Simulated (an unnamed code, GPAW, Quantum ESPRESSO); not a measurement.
# Simulated XPS, UPS and emission spectra of NaScSe2, part 9 of 9

Wanted: projected DOS of NaScSe2, weighted into photoemission and X-ray emission spectra, at several levels of theory.

unnamed code, Quantum ESPRESSO 7.5 and GPAW 26.7.0; DFT, PBE, plane-wave PAW, default files, scalar-relativistic (the session's first sound run).

So far. Step 6 (Quantum ESPRESSO: self-consistent run): At this level the gap is 1.26 eV on the k-mesh of the self-consistent run, which can miss the band edges. Step 9 (Quantum ESPRESSO: bands): On this path the gap is indirect, 1.26 eV, with the valence top at Γ and the conduction bottom at F. The least direct gap is 1.93 eV.

## 11. GPAW with atomic orbitals (continued)

Level of this step: DFT, PBE, PAW datasets of GPAW, numerical atomic orbitals (LCAO), scalar-relativistic (GPAW).

The DOS has structure finer than the step of the table below, so its rows give means over 2 eV, whole bins alone (the curve runs from -24 to 7.4 eV). Peaks (eV: height): -23.3: 31.7, -11.7: 11.7, -3.3: 6.04, -1.8: 9.13, 2.7: 7.92, 3.8: 5.42.

Table of DOS by E, zero at the valence-band maximum; means over each step:

| E (eV) | DOS (states/eV/cell) |
| --- | --- |
| -14 | 0 |
| -12 | 2.00 |
| -10 | 0 |
| -8 | 0 |
| -6 | 0 |
| -4 | 1.72 |
| -2 | 3.76 |
| 0 | 0.520 |
| 2 | 3.02 |
| 4 | 2.19 |
| 6 | 1.92 |

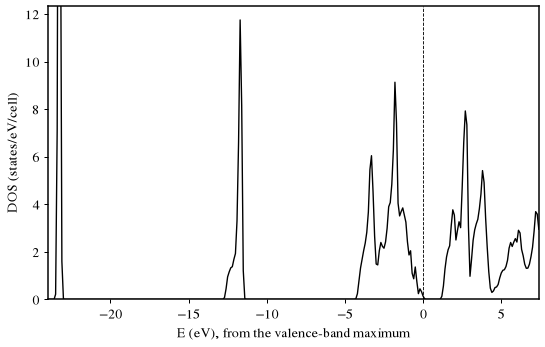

DOS, plotted against E. The peaks of deep states run off the scale.

## 12. Other settings: basis.xc_grid = 1 and accuracy = "medium"

This step: DFT, PBE, plane-wave PAW, default files, scalar-relativistic; changed: basis.xc_grid = 1, accuracy = "medium" (unnamed code).

Some settings are changed to see whether the read-outs move.

Input file input.yaml:

```yaml
crystal:
  lattice:
    - [1.9595499654, 1.1313467, 6.90267]
    - [-1.9595499654, 1.1313467, 6.90267]
    - [0.0, -2.2626934, 6.90267]
  atoms:
    - { symbol: Se, position: [0.76042, 0.76042, 0.76042] }
    - { symbol: Se, position: [0.23958, 0.23958, 0.23958] }
    - { symbol: Sc, position: [0.5, 0.5, 0.5] }
    - { symbol: Na, position: [0.0, 0.0, 0.0] }
kpoints:
  mp_grid: { grid: [8, 8, 8] }
scf:
  occupations: { method: fermi_dirac, width: 0.02 }
  n_extra_bands: 12
hamiltonian:
  xc: pbe
  pseudopotentials: { kind: paw }
output:
  forces: true
  stress: true
  dos:
    projected: true
    de: 0.05
    e_range: [-28, 12]
    nscf_kmesh: { grid: [14, 14, 14] }
basis:
  xc_grid: 1
accuracy: medium
```

Run with:

```sh
> dft run input.yaml --threads 2 --pin off --max-ram 6144MiB --backend cpu --events-out ev --progress --plain --runs-dir out
```

Numbers of over 12 decimals in the logs are rounded to 6 here.

What it wrote:

```text
[...]
Crystal: 4 atoms, lattice volume = 91.816 Å³
Basis set: ecut = 420 eV, 1799 PW (Γ), FFT grids on a1−a3, a2−a3, a3
Bands: 38, of which v1, the nominal top of the filled ones, is band 26 counted from 1 (25 counted from 0)
Symmetry: 12 space group operations
[...]
k-points: 65 of 512
[...]
SCF iter   1: F=—  HF=-14566.740655 eV  |F-HF|=—  |Δ(HF+E_count)|=         —  Δρ=6.55e-4  dr2=3.36e-4  ethr=1.77e-3  ⟨swp⟩=5.9  Hψ=9563  notcnv=0  defer=6
[...]
SCF iter   6: F=-14566.741146 eV  HF=-14566.741146 eV  |F-HF|=2.52e-8  |Δ(HF+E_count)|=   1.77e-7  Δρ=7.46e-6  dr2=5.13e-8  ethr=1.92e-10  ⟨swp⟩=6.5  Hψ=10874  notcnv=0
SCF 1 converged in 6 iterations: F = -14566.741146 eV  dr2 = 5.13e-8
[...]
SCF converged after 6 iterations
Free energy (F): -14566.741146 eV
[...]
Internal energy: -14566.741146 eV  (E = F + TS)
E sigma→0 (E₀):  -14566.741146 eV
Fermi energy:    7.877757 eV
[...]
--- Forces (eV/Å), atoms counted from 1 ---
  atom   1  Se    -0.00000000     0.00000000    -0.06206125
  atom   2  Se     0.00000000    -0.00000000     0.06206125
  atom   3  Sc     0.00000000     0.00000000     0.00000000
  atom   4  Na    -0.00000000     0.00000000     0.00000000
  max |Σ_I F_I| component: 2.89e-19 eV/Å
--- Stress (GPa, compression-positive) ---
        0.988526       0.000000      -0.000000
        0.000000       0.988526       0.000000
       -0.000000       0.000000       1.033841
  P = ⅓ Tr σ = 1.0036 GPa (10.036 kbar)
--- Band table (eV; the first three rows and the last of 65) ---
  k-point 0: bands = [... 22 lower, 5.5022, 6.8015, 7.2414, 7.2414, 9.1753, 9.1753, 9.3955, 10.6907, ... 8 higher]
  k-point 1: bands = [... 22 lower, 5.5212, 6.3456, 6.8839, 6.9513, 9.1756, 9.4536, 9.5303, 10.6572, ... 8 higher]
  k-point 2: bands = [... 22 lower, 4.9924, 5.5511, 6.4742, 6.5649, 8.9995, 9.8283, 9.8667, 10.5636, ... 8 higher]
  k-point 64: bands = [... 22 lower, 5.5419, 5.5419, 7.1435, 7.1435, 9.1841, 9.1841, 9.5581, 11.2997, ... 8 higher]
```

Wall time 24 s (2 threads of Arm Neoverse V1, shared host); peak memory 0.72 GiB.

Numbers from this step:

| Item | Value |
| --- | --- |
| free energy | -14566.7411 eV |
| Fermi energy | 7.878 eV |
| pressure | 1.004 GPa |
| gap on the k-mesh | 1.270 eV |
| share of occupied states in no projected shell | 0.0052 of the occupied states in the window |

The two runs compared:

| quantity | this run | base run | difference |
| --- | --- | --- | --- |
| gap on the k-mesh (eV) | 1.2695 | 1.2695 | 9.0e-6 |

The gap on the k-mesh moves by 0.00 eV at most against the base run, so this change doesn't matter for them.

## 13. Cross-check between programs

Each program ran the same cell and functional with its own potentials and basis. Levels are from each run's zero of energy. The LCAO run uses a double-zeta polarised basis, which isn't converged: its levels can miss those of plane waves by tenths of an eV or more, filled ones included.

| quantity | unnamed code | QE | GPAW | GPAW LCAO |
| --- | --- | --- | --- | --- |
| gap on the path (eV) | 1.27 | 1.26 | 1.27 | 1.25 |

## 14. Outcome

```json
{
  "least gap on the mesh and the path": "1.27 eV",
  "strongest listed peak within 13 eV of the zero, at 1486.7 eV": "1.7 eV binding, mostly Se 4p",
  "strongest listed peak within 13 eV of the zero, at 21.2 eV": "1.7 eV binding, mostly Se 4p",
  "Sc 3d centre of the filled part": "-3.04 eV (1.7 states an atom)",
  "PBE (30 s on 2 threads)": "gap 1.27 eV, highest Al Kα peak within 13 eV at 1.7 eV (Se 4p)",
  "spin–orbit (7.7 min on 2 threads)": "gap 1.13 eV, highest Al Kα peak within 13 eV at 11.8 eV (Se 4s)",
  "LDA (29 s on 2 threads)": "gap 1.15 eV, highest Al Kα peak within 13 eV at 1.7 eV (Se 4p)",
  "coarse-dos (11 s on 2 threads)": "gap 1.27 eV on a coarse mesh, an upper bound, highest Al Kα peak within 13 eV at 1.7 eV (Se 4p)",
  "qe": "gap 1.26 eV, highest Al Kα peak within 13 eV at 1.7 eV (Se 4p)",
  "other settings (24 s on 2 threads)": "gap 1.27 eV, highest Al Kα peak within 13 eV at 1.7 eV (Se 4p)"
}
```

What this shows: NaScSe2 is an insulator or semiconductor at the base level (gap 1.27 eV), and its valence spectrum changes with photon energy as the shells' cross sections do. At 21.2 eV the valence spectrum has its highest listed peaks within 10.2 eV at 1.7 eV (Se 4p) and 3.2 eV (Se 4p). At 1486.7 eV the valence spectrum has its highest listed peaks within 13 eV at 1.7 eV (Se 4p), 3.2 eV (Se 4p) and 11.7 eV (Se 4s). The shell named is the one with most of the intensity, cross sections included, not always the one with most states there. In the main run, from 1486.7 eV towards hard X-rays the Se 4s share grows by 28 points, as its cross section falls more slowly with photon energy than those of the shells it gains on. With spin-orbit coupling on, the gap on the path moves from 1.27 to 1.13 eV. With LDA, the gap on the path moves from 1.27 to 1.15 eV. With coarser mesh for the DOS, the gap stays within 0.02 eV. The plane-wave programs agree on the gap on the path to 0.01 eV. At 21.2 eV the area is led by Se 4p (90 %), at 5950 eV by Se 4s (62 %), a shell that the model's window at 21.2 eV leaves out. These are Kohn–Sham levels; self-energy shifts and satellites are missing. Each run has its own recipe for the spectra (widths, photon energies, in some runs the light), so peak heights and places can differ between runs for that reason too. Semilocal Kohn–Sham gaps are too small as a rule.

[Logs are printed without paths, hosts, clocks, repeated set-up lines and the standing remarks that a program may print on its own settings, such as how far it seeks lower states.]

[Hosts, paths, dates, database ids (printed as entryN), source tags and the programs' standing remarks are cut or masked in the printed files.]

[Maps of the electrostatic potential energy from the unnamed code leave out the sawtooth potential of an applied field or a dipole correction, so their vacuum need not be flat; work functions include it.]

[Peak lists hold at most the 14 tallest peaks of each spectrum; further lines can be left out.]
